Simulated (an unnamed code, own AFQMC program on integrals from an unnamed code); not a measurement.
**TiCH₅SO₂ (doublet): AFQMC on the coupled-cluster ladder as a fragment species, def2-SVP**

Aim: compute TiCH₅SO₂ (doublet) with auxiliary-field quantum Monte Carlo on the same integrals as coupled cluster, and set the energies side by side.

Method: def2-SVP, frozen cores; program: unnamed code, Gaussian basis, and an in-house AFQMC program on its integrals; all values are calculated.

Plan: PBE (unrestricted); CCSD(T) on UHF; r2SCAN (unrestricted); PBE0 (unrestricted); B3LYP (unrestricted); CCSD(T) on UHF; MP2 on UHF; PBE (unrestricted); r2SCAN (unrestricted); PBE0 (unrestricted); B3LYP (unrestricted); wB97M-V (unrestricted); wB97M-V (unrestricted); B2PLYP (unrestricted); B2PLYP (unrestricted); Phaseless AFQMC, CISD trial on UHF.

18 further runs of the same task are left out: 3 that didn't finish, 15 set aside as unsound or not needed.

## Step 1: The system

The geometry is a PBE0/def2-SVP stationary point (not a proven minimum).

10 atoms, charge 0, spin multiplicity 2.

Atoms are counted from 1 here; the program's logs count them from 0.

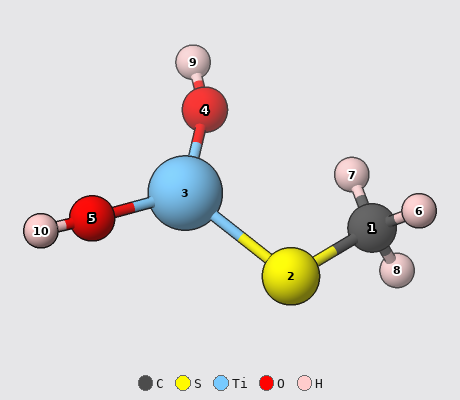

The structure; carbon dark grey, sulfur yellow, titanium blue, oxygen red, hydrogen pink; atoms are numbered from 1 in the order of the file.

Coordinates:

```
atom     x (Å)     y (Å)     z (Å)
  C1  -2.01447   0.51185  -0.31358
  S2  -0.48849   1.26476  -0.98772
 Ti3   1.10467  -0.26989  -0.31928
  O4   0.53914  -1.68864   0.60051
  O5   2.77680   0.07966  -0.77153
  H6  -2.47920   1.21550   0.39166
  H7  -1.81300  -0.43448   0.20688
  H8  -2.71543   0.32348  -1.13910
  H9   0.61540  -2.51553   1.07880
 H10   3.69118   0.24501  -1.00424
```

## Step 2: PBE (unrestricted)

Contents of in.yaml:

```yaml
crystal:
  periodic: [false, false, false]
  atoms:
    - {symbol: C, position_ang: [-2.014471, 0.511846, -0.313576]}
    - {symbol: S, position_ang: [-0.488485, 1.264759, -0.987725]}
    - {symbol: Ti, position_ang: [1.104672, -0.269895, -0.319282]}
    - {symbol: O, position_ang: [0.539136, -1.688645, 0.600512]}
    - {symbol: O, position_ang: [2.776796, 0.079657, -0.771535]}
    - {symbol: H, position_ang: [-2.479197, 1.215502, 0.391664]}
    - {symbol: H, position_ang: [-1.813003, -0.434478, 0.206875]}
    - {symbol: H, position_ang: [-2.715432, 0.323478, -1.139101]}
    - {symbol: H, position_ang: [0.615405, -2.515535, 1.078802]}
    - {symbol: H, position_ang: [3.691179, 0.245011, -1.004236]}
basis:
  gaussian: {orbitals: def2-SVP}
magnetization: {spin_polarized: true, initial_magnetization: 1}
hamiltonian: {xc: {name: PBE}}
output: {orbitals: {seedname: orbitals}}
```

Run with:

```console
$ dft run in.yaml --threads 1 --pin off --events-out ev --progress --plain --max-ram 5120MiB --backend cpu
```

Standard output:

```text
Functional definition: PBE
  name "PBE"
  cite "Perdew, Burke & Ernzerhof, Phys. Rev. Lett. 77, 3865 (1996) doi:10.1103/PhysRevLett.77.3865"
  parent pbe
  parameter kappa = 0.804
  parameter beta = 0.06672455060314922
  exchange = pbe_x(kappa = kappa, mu = beta*pi^2/3)
  correlation = pbe_c(beta = beta)
1319 factors; their error is unknown
mean field evaluation 1: about -39124.2997 eV, gradient 6.4e1 eV
mean field evaluation 2: about -38949.7147 eV, gradient 2.2e2 eV
mean field evaluation 4: about -39076.3377 eV, gradient 1.3e2 eV
mean field evaluation 8: about -39140.0099 eV, gradient 1.2e-1 eV
mean field evaluation 16: about -39139.4860 eV, gradient 4.0e0 eV
mean field -39140.00995399 eV, -1438.3688357577 hartree, gradient 2.1e-5 eV, S^2 0.756250; 4 other end points of the search recorded, 0 dependent functions left out
reference -39140.01004097 eV, -1438.3688389539 hartree; 33, 32 occupied and 83, 84 virtual orbitals, 1319 factors
Total energy: -39140.01004097 eV, -1438.3688389539 hartree
```

It took 9 s on 1 thread of AMD EPYC 7R13 (Zen 3), shared host; peak memory 3.6 GiB.

From the report: ⟨S²⟩ of the determinant 0.756 (pure doublet: 0.75).

## Step 3: CCSD(T) on UHF

in.yaml: that of step 2 with these lines changed.

```diff
@@ -16,3 +16,2 @@
 magnetization: {spin_polarized: true, initial_magnetization: 1}
-hamiltonian: {xc: {name: PBE}}
-output: {orbitals: {seedname: orbitals}}
+correlation: {method: ccsd_t, electrons: outside_noble_gas, hamiltonian_folder: ham}
```

Run with:

```console
$ dft run in.yaml --threads 1 --pin off --events-out ev --progress --plain --max-ram 15360MiB --backend cuda --devices 0, --max-vram 18GiB
```

Standard output, cut to the lines that bear on the results:

```text
Functional definition: HF
  name "HF"
  cite "Fock, Z. Phys. 61, 126 (1930) doi:10.1007/BF01340294"
  parent pbe
[...]
1174 factors; integrals over basis functions are off by at most 8.9e-4 eV
[...]
mean field -39081.45534482 eV, -1436.2169935601 hartree, gradient 6.9e-6 eV, S^2 0.757152; 10 other end points of the search recorded, 0 dependent functions left out
determinant -39081.45534482 eV, -1436.2169935601 hartree, with singles and doubles -39102.60230243 eV, -1436.9941299186 hartree
determinant -39081.03821094 eV, -1436.2016641727 hartree, with singles and doubles -39101.97675004 eV, -1436.9711412922 hartree
determinant -39080.58483157 eV, -1436.1850027886 hartree, with singles and doubles -39101.49465634 eV, -1436.9534246754 hartree
determinant -39079.28121362 eV, -1436.1370957122 hartree, with singles and doubles -39100.33553123 eV, -1436.9108276133 hartree
17 core orbitals not correlated: weight in the atoms' cores, before any rotation towards them, 0.985 or more for the frozen orbitals, at most 0.011 for the correlated occupied ones
reference -39081.45534482 eV, -1436.2169935601 hartree; 16, 15 occupied and 83, 84 virtual orbitals, 1174 factors
second order -20.06310018 eV of doubles, -0.00000000 eV of singles
cycle   1  -21.15053212 eV  change   -3.6e-3 eV  update   3.4e-3
[...]
cycle  11  -21.15414500 eV  change   -3.0e-5 eV  update   7.1e-6
perturbative correction -0.71802868 eV, -0.0263870671 hartree
Total energy: -39103.32751849 eV, -1437.0207811171 hartree
```

Run time: 13 s. Hardware: 1 × NVIDIA H100 80GB HBM3 with 1 thread of AMD EPYC 7R13 (Zen 3), shared host; peak host memory 3.6 GiB.

From the report: ⟨S²⟩ of the determinant 0.757 (pure doublet: 0.75); correlation -21.8722 eV; T1 0.025; largest double amplitude 0.04.

This run also writes the integrals to the folder ham.

## Step 4: r2SCAN (unrestricted)

in.yaml: that of step 3 with these lines changed.

```diff
@@ -16,2 +16,2 @@
 magnetization: {spin_polarized: true, initial_magnetization: 1}
-correlation: {method: ccsd_t, electrons: outside_noble_gas, hamiltonian_folder: ham}
+hamiltonian: {xc: {name: r2SCAN}}
```

Run with:

```console
$ dft run in.yaml --threads 1 --pin off --events-out ev --progress --plain --max-ram 5120MiB --backend cpu
```

Standard output:

```text
Functional definition: r2SCAN
  name "r2SCAN"
  cite "Furness, Kaplan, Ning, Perdew & Sun, J. Phys. Chem. Lett. 11, 8208 (2020) doi:10.1021/acs.jpclett.0c02405"
  cite "Furness, Kaplan, Ning, Perdew & Sun, J. Phys. Chem. Lett. 11, 9248 (2020) doi:10.1021/acs.jpclett.0c03077"
  parent r2scan
  parameter k0 = 0.174
  parameter k1 = 0.065
  parameter a1 = 4.9479
  exchange = r2scan_x(k0 = k0, k1 = k1, a1 = a1)
  correlation = r2scan_c
1319 factors; their error is unknown
mean field evaluation 1: about -39139.2177 eV, gradient 5.9e1 eV
mean field evaluation 2: about -38968.8173 eV, gradient 2.2e2 eV
mean field evaluation 4: about -39122.2867 eV, gradient 8.4e1 eV
mean field evaluation 8: about -39152.4821 eV, gradient 8.2e-3 eV
mean field evaluation 16: about -39152.4137 eV, gradient 1.1e0 eV
mean field -39152.48207601 eV, -1438.8271777878 hartree, gradient 2.6e-5 eV, S^2 0.757653; 4 other end points of the search recorded, 0 dependent functions left out
reference -39152.48211508 eV, -1438.8271792237 hartree; 33, 32 occupied and 83, 84 virtual orbitals, 1319 factors
Total energy: -39152.48211508 eV, -1438.8271792237 hartree
```

Wall time 18 s (1 thread of AMD EPYC 7R13 (Zen 3), shared host); peak memory 3.6 GiB.

From the report: ⟨S²⟩ of the determinant 0.758 (pure doublet: 0.75).

## Step 5: PBE0 (unrestricted)

in.yaml: that of step 4 with these lines changed.

```diff
@@ -16,2 +16,3 @@
 magnetization: {spin_polarized: true, initial_magnetization: 1}
-hamiltonian: {xc: {name: r2SCAN}}
+hamiltonian: {xc: {name: PBE0}}
+output: {orbitals: {seedname: orbitals}}
```

Same command.

Standard output, cut to the lines that bear on the results:

```text
Functional definition: PBE0
  name "PBE0"
  cite "Adamo & Barone, J. Chem. Phys. 110, 6158 (1999) doi:10.1063/1.478522"
  cite "Perdew, Burke & Ernzerhof, Phys. Rev. Lett. 77, 3865 (1996) doi:10.1103/PhysRevLett.77.3865"
  parent pbe
[...]
1174 factors; integrals over basis functions are off by at most 8.9e-4 eV
[...]
mean field -39141.43875938 eV, -1438.4213433871 hartree, gradient 2.1e-5 eV, S^2 0.756509; 4 other end points of the search recorded, 0 dependent functions left out
reference -39141.43881994 eV, -1438.4213456128 hartree; 33, 32 occupied and 83, 84 virtual orbitals, 1174 factors
Total energy: -39141.43881994 eV, -1438.4213456128 hartree
```

It took 14 s on 1 thread of AMD EPYC 7R13 (Zen 3), shared host; peak memory 3.6 GiB.

From the report: ⟨S²⟩ of the determinant 0.757 (pure doublet: 0.75).

## Step 6: B3LYP (unrestricted)

in.yaml: that of step 5 with these lines changed.

```diff
@@ -16,3 +16,2 @@
 magnetization: {spin_polarized: true, initial_magnetization: 1}
-hamiltonian: {xc: {name: PBE0}}
-output: {orbitals: {seedname: orbitals}}
+hamiltonian: {xc: {name: B3LYP}}
```

Same command.

Standard output, cut to the lines that bear on the results:

```text
Functional definition: B3LYP
  name "B3LYP"
  cite "Stephens, Devlin, Chabalowski & Frisch, J. Phys. Chem. 98, 11623 (1994) doi:10.1021/j100096a001"
  cite "Becke, Phys. Rev. A 38, 3098 (1988) doi:10.1103/PhysRevA.38.3098"
  cite "Lee, Yang & Parr, Phys. Rev. B 37, 785 (1988) doi:10.1103/PhysRevB.37.785"
  cite "Vosko, Wilk & Nusair, Can. J. Phys. 58, 1200 (1980) doi:10.1139/p80-159"
[...]
1174 factors; integrals over basis functions are off by at most 8.9e-4 eV
[...]
mean field -39157.34522720 eV, -1439.0058952977 hartree, gradient 3.9e-5 eV, S^2 0.754659; 4 other end points of the search recorded, 0 dependent functions left out
reference -39157.34555873 eV, -1439.0059074811 hartree; 33, 32 occupied and 83, 84 virtual orbitals, 1174 factors
Total energy: -39157.34555873 eV, -1439.0059074811 hartree
```

It took 12 s on 1 thread of AMD EPYC 7R13 (Zen 3), shared host; peak memory 3.6 GiB.

From the report: ⟨S²⟩ of the determinant 0.755 (pure doublet: 0.75).

## Step 7: CCSD(T) on UHF

in.yaml: that of step 6 with these lines changed.

```diff
@@ -14,4 +14,4 @@
 basis:
-  gaussian: {orbitals: def2-SVP}
+  gaussian: {orbitals: def2-TZVPP}
 magnetization: {spin_polarized: true, initial_magnetization: 1}
-hamiltonian: {xc: {name: B3LYP}}
+correlation: {method: ccsd_t, electrons: outside_noble_gas}
```

Run with:

```console
$ dft run in.yaml --threads 1 --pin off --events-out ev --progress --plain --max-ram 15360MiB --backend cuda --devices 0, --max-vram 18GiB
```

Standard output, cut to the lines that bear on the results:

```text
Functional definition: HF
  name "HF"
  cite "Fock, Z. Phys. 61, 126 (1930) doi:10.1007/BF01340294"
  parent pbe
[...]
1672 factors; integrals over basis functions are off by at most 9.7e-4 eV
[...]
mean field -39094.83906189 eV, -1436.7088360909 hartree, gradient 2.9e-6 eV, S^2 0.757216; 8 other end points of the search recorded, 0 dependent functions left out
determinant -39094.83906189 eV, -1436.7088360909 hartree, with singles and doubles -39121.58963573 eV, -1437.6919015470 hartree
determinant -39094.41330276 eV, -1436.6931897313 hartree, with singles and doubles -39121.00414824 eV, -1437.6703852789 hartree
determinant -39093.98234989 eV, -1436.6773525055 hartree, with singles and doubles -39120.55411422 eV, -1437.6538468335 hartree
17 core orbitals not correlated: weight in the atoms' cores, before any rotation towards them, 0.983 or more for the frozen orbitals, at most 0.013 for the correlated occupied ones
reference -39094.83906189 eV, -1436.7088360909 hartree; 16, 15 occupied and 236, 237 virtual orbitals, 1672 factors
second order -25.78143402 eV of doubles, -0.00000000 eV of singles
cycle   1  -26.50564340 eV  change    -2.0e0 eV  update   3.9e-2
[...]
cycle  13  -26.60437915 eV  change   -6.8e-6 eV  update   1.6e-5
perturbative correction -1.24610672 eV, -0.0457935773 hartree
Total energy: -39122.68954777 eV, -1437.7323225690 hartree
```

Wall time 42 s (1 × NVIDIA H100 80GB HBM3 with 1 thread of AMD EPYC 7R13 (Zen 3), shared host); peak host memory 3.6 GiB.

From the report: ⟨S²⟩ of the determinant 0.757 (pure doublet: 0.75); correlation -27.8505 eV; T1 0.024; largest double amplitude 0.03.

## Step 8: MP2 on UHF

in.yaml: that of step 7 with these lines changed.

```diff
@@ -14,4 +14,4 @@
 basis:
-  gaussian: {orbitals: def2-TZVPP}
+  gaussian: {orbitals: "def2-QZVPP.json"}
 magnetization: {spin_polarized: true, initial_magnetization: 1}
-correlation: {method: ccsd_t, electrons: outside_noble_gas}
+correlation: {method: mp2, electrons: outside_noble_gas}
```

Launched as before.

Standard output, cut to the lines that bear on the results:

```text
Functional definition: HF
  name "HF"
  cite "Fock, Z. Phys. 61, 126 (1930) doi:10.1007/BF01340294"
  parent pbe
[...]
2988 factors; integrals over basis functions are off by at most 7.1e-4 eV
[...]
mean field -39095.80913769 eV, -1436.7444857189 hartree, gradient 2.1e-6 eV, S^2 0.757219; 6 other end points of the search recorded, 0 dependent functions left out
17 core orbitals not correlated: weight in the atoms' cores, before any rotation towards them, 0.983 or more for the frozen orbitals, at most 0.013 for the correlated occupied ones
reference -39095.80913769 eV, -1436.7444857189 hartree; 16, 15 occupied and 451, 452 virtual orbitals, 2988 factors
second order -27.74520610 eV of doubles, -0.00000000 eV of singles
Total energy: -39123.55434379 eV, -1437.7641032367 hartree
```

It took 14 s on 1 × NVIDIA H100 80GB HBM3 with 1 thread of AMD EPYC 7R13 (Zen 3), shared host; peak host memory 3.6 GiB.

From the report: ⟨S²⟩ of the determinant 0.757 (pure doublet: 0.75).

## Step 9: PBE (unrestricted)

in.yaml: that of step 8 with these lines changed.

```diff
@@ -14,4 +14,5 @@
 basis:
-  gaussian: {orbitals: "def2-QZVPP.json"}
+  gaussian: {orbitals: def2-TZVP}
 magnetization: {spin_polarized: true, initial_magnetization: 1}
-correlation: {method: mp2, electrons: outside_noble_gas}
+hamiltonian: {xc: {name: PBE}}
+output: {orbitals: {seedname: orbitals}}
```

Same command.

Standard output:

```text
Functional definition: PBE
  name "PBE"
  cite "Perdew, Burke & Ernzerhof, Phys. Rev. Lett. 77, 3865 (1996) doi:10.1103/PhysRevLett.77.3865"
  parent pbe
  parameter kappa = 0.804
  parameter beta = 0.06672455060314922
  exchange = pbe_x(kappa = kappa, mu = beta*pi^2/3)
  correlation = pbe_c(beta = beta)
1376 factors; their error is unknown
mean field evaluation 1: about -39132.8114 eV, gradient 7.5e1 eV
mean field evaluation 2: about -39029.2571 eV, gradient 1.6e2 eV
mean field evaluation 4: about -39142.9557 eV, gradient 5.4e1 eV
mean field evaluation 8: about -39153.2600 eV, gradient 6.8e-1 eV
mean field evaluation 16: about -39153.2400 eV, gradient 3.5e-3 eV
mean field evaluation 32: about -39152.3507 eV, gradient 1.3e-1 eV
mean field -39153.24001491 eV, -1438.8550315285 hartree, gradient 1.7e-5 eV, S^2 0.755720; 5 other end points of the search recorded, 0 dependent functions left out
reference -39153.24007661 eV, -1438.8550337962 hartree; 33, 32 occupied and 172, 173 virtual orbitals, 1376 factors
Total energy: -39153.24007661 eV, -1438.8550337962 hartree
```

It took 6.5 s on 1 × NVIDIA H100 80GB HBM3 with 1 thread of AMD EPYC 7R13 (Zen 3), shared host; peak host memory 3.6 GiB.

From the report: ⟨S²⟩ of the determinant 0.756 (pure doublet: 0.75).

## Step 10: r2SCAN (unrestricted)

in.yaml: that of step 9 with these lines changed.

```diff
@@ -16,3 +16,2 @@
 magnetization: {spin_polarized: true, initial_magnetization: 1}
-hamiltonian: {xc: {name: PBE}}
-output: {orbitals: {seedname: orbitals}}
+hamiltonian: {xc: {name: r2SCAN}}
```

The command is unchanged.

Standard output, cut to the lines that bear on the results:

```text
Functional definition: r2SCAN
  name "r2SCAN"
  cite "Furness, Kaplan, Ning, Perdew & Sun, J. Phys. Chem. Lett. 11, 8208 (2020) doi:10.1021/acs.jpclett.0c02405"
  cite "Furness, Kaplan, Ning, Perdew & Sun, J. Phys. Chem. Lett. 11, 9248 (2020) doi:10.1021/acs.jpclett.0c03077"
  parent r2scan
[...]
1376 factors; their error is unknown
[...]
mean field -39165.50489890 eV, -1439.3057577020 hartree, gradient 2.2e-5 eV, S^2 0.757279; 4 other end points of the search recorded, 0 dependent functions left out
reference -39165.50492177 eV, -1439.3057585422 hartree; 33, 32 occupied and 172, 173 virtual orbitals, 1376 factors
Total energy: -39165.50492177 eV, -1439.3057585422 hartree
```

It took 6 s on 1 × NVIDIA H100 80GB HBM3 with 1 thread of AMD EPYC 7R13 (Zen 3), shared host; peak host memory 3.6 GiB.

From the report: ⟨S²⟩ of the determinant 0.757 (pure doublet: 0.75).

## Step 11: PBE0 (unrestricted)

in.yaml: that of step 10 with these lines changed.

```diff
@@ -16,2 +16,3 @@
 magnetization: {spin_polarized: true, initial_magnetization: 1}
-hamiltonian: {xc: {name: r2SCAN}}
+hamiltonian: {xc: {name: PBE0}}
+output: {orbitals: {seedname: orbitals}}
```

Launched as before.

Standard output:

```text
Functional definition: PBE0
  name "PBE0"
  cite "Adamo & Barone, J. Chem. Phys. 110, 6158 (1999) doi:10.1063/1.478522"
  cite "Perdew, Burke & Ernzerhof, Phys. Rev. Lett. 77, 3865 (1996) doi:10.1103/PhysRevLett.77.3865"
  parent pbe
  parameter a = 0.25
  parameter kappa = 0.804
  parameter beta = 0.06672455060314922
  exchange = (1 - a)*pbe_x(kappa = kappa, mu = beta*pi^2/3) + a*exact_x
  correlation = pbe_c(beta = beta)
1439 factors; their error is unknown
mean field evaluation 1: about -39141.4170 eV, gradient 6.1e1 eV
mean field evaluation 2: about -39085.6815 eV, gradient 1.4e2 eV
mean field evaluation 4: about -39153.2230 eV, gradient 1.6e1 eV
mean field evaluation 8: about -39154.3617 eV, gradient 1.5e-1 eV
mean field evaluation 16: about -39154.5120 eV, gradient 1.8e-3 eV
mean field evaluation 32: about -39154.5120 eV, gradient 2.8e-5 eV
mean field -39154.51201117 eV, -1438.9017765292 hartree, gradient 2.8e-5 eV, S^2 0.756041; 4 other end points of the search recorded, 0 dependent functions left out
reference -39154.51205257 eV, -1438.9017780504 hartree; 33, 32 occupied and 172, 173 virtual orbitals, 1439 factors
Total energy: -39154.51205257 eV, -1438.9017780504 hartree
```

It took 8.5 s on 1 × NVIDIA H100 80GB HBM3 with 1 thread of AMD EPYC 7R13 (Zen 3), shared host; peak host memory 3.6 GiB.

From the report: ⟨S²⟩ of the determinant 0.756 (pure doublet: 0.75).

## Step 12: B3LYP (unrestricted)

in.yaml: that of step 11 with these lines changed.

```diff
@@ -16,3 +16,2 @@
 magnetization: {spin_polarized: true, initial_magnetization: 1}
-hamiltonian: {xc: {name: PBE0}}
-output: {orbitals: {seedname: orbitals}}
+hamiltonian: {xc: {name: B3LYP}}
```

Launched as before.

Standard output, cut to the lines that bear on the results:

```text
Functional definition: B3LYP
  name "B3LYP"
  cite "Stephens, Devlin, Chabalowski & Frisch, J. Phys. Chem. 98, 11623 (1994) doi:10.1021/j100096a001"
  cite "Becke, Phys. Rev. A 38, 3098 (1988) doi:10.1103/PhysRevA.38.3098"
  cite "Lee, Yang & Parr, Phys. Rev. B 37, 785 (1988) doi:10.1103/PhysRevB.37.785"
  cite "Vosko, Wilk & Nusair, Can. J. Phys. 58, 1200 (1980) doi:10.1139/p80-159"
[...]
1436 factors; their error is unknown
[...]
mean field -39170.65570639 eV, -1439.4950463859 hartree, gradient 1.8e-5 eV, S^2 0.754255; 4 other end points of the search recorded, 0 dependent functions left out
reference -39170.65600273 eV, -1439.4950572760 hartree; 33, 32 occupied and 172, 173 virtual orbitals, 1436 factors
Total energy: -39170.65600273 eV, -1439.4950572760 hartree
```

Wall time 6 s (1 × NVIDIA H100 80GB HBM3 with 1 thread of AMD EPYC 7R13 (Zen 3), shared host); peak host memory 3.6 GiB.

From the report: ⟨S²⟩ of the determinant 0.754 (pure doublet: 0.75).

## Step 13: wB97M-V (unrestricted)

in.yaml: that of step 12 with these lines changed.

```diff
@@ -14,4 +14,5 @@
 basis:
-  gaussian: {orbitals: def2-TZVP}
+  gaussian: {orbitals: def2-SVP}
 magnetization: {spin_polarized: true, initial_magnetization: 1}
-hamiltonian: {xc: {name: B3LYP}}
+hamiltonian: {xc: {name: wB97M-V}}
+output: {orbitals: {seedname: orbitals}}
```

Run with:

```console
$ dft run in.yaml --threads 1 --pin off --events-out ev --progress --plain --max-ram 5120MiB --backend cpu
```

Standard output, cut to the lines that bear on the results:

```text
Functional definition: wB97M-V
  name "wB97M-V"
  cite "Mardirossian & Head-Gordon, J. Chem. Phys. 144, 214110 (2016) doi:10.1063/1.4952647"
  cite "Becke, J. Chem. Phys. 107, 8554 (1997) doi:10.1063/1.475007"
  cite "Vydrov & Van Voorhis, J. Chem. Phys. 133, 244103 (2010) doi:10.1063/1.3521275"
  # Of w^i u^j: cxij and so on, Table III.
[...]
  gx(w, u) = 1 - cx + cx01*u + cx10*w
  gss(w, u) = css00 + css04*u^4 + css10*w + css20*w^2 + css43*w^4*u^3
  gos(w, u) = cos00 + cos10*w + (cos20 + cos21*u)*w^2 + (cos60 + cos61*u)*w^6
[...]
      + integral(e_c_pw_mod_opposite_spin*gos(b97_w_opposite, b97_u_opposite)) + vv10(b, c)
1174 factors; integrals over basis functions are off by at most 8.9e-4 eV
283 factors; integrals over basis functions are off by at most 8.8e-5 eV
[...]
mean field -39152.12225231 eV, -1438.8139545109 hartree, gradient 3.4e-5 eV, S^2 0.753066; 4 other end points of the search recorded, 0 dependent functions left out
reference -39152.12234666 eV, -1438.8139579779 hartree; 33, 32 occupied and 83, 84 virtual orbitals, 1174 factors
Total energy: -39152.12234666 eV, -1438.8139579779 hartree
```

Wall time 49 s (1 thread of AMD EPYC 7R13 (Zen 3), shared host); peak memory 3.6 GiB.

From the report: ⟨S²⟩ of the determinant 0.753 (pure doublet: 0.75).

(Part 1 of 2 ends here.)
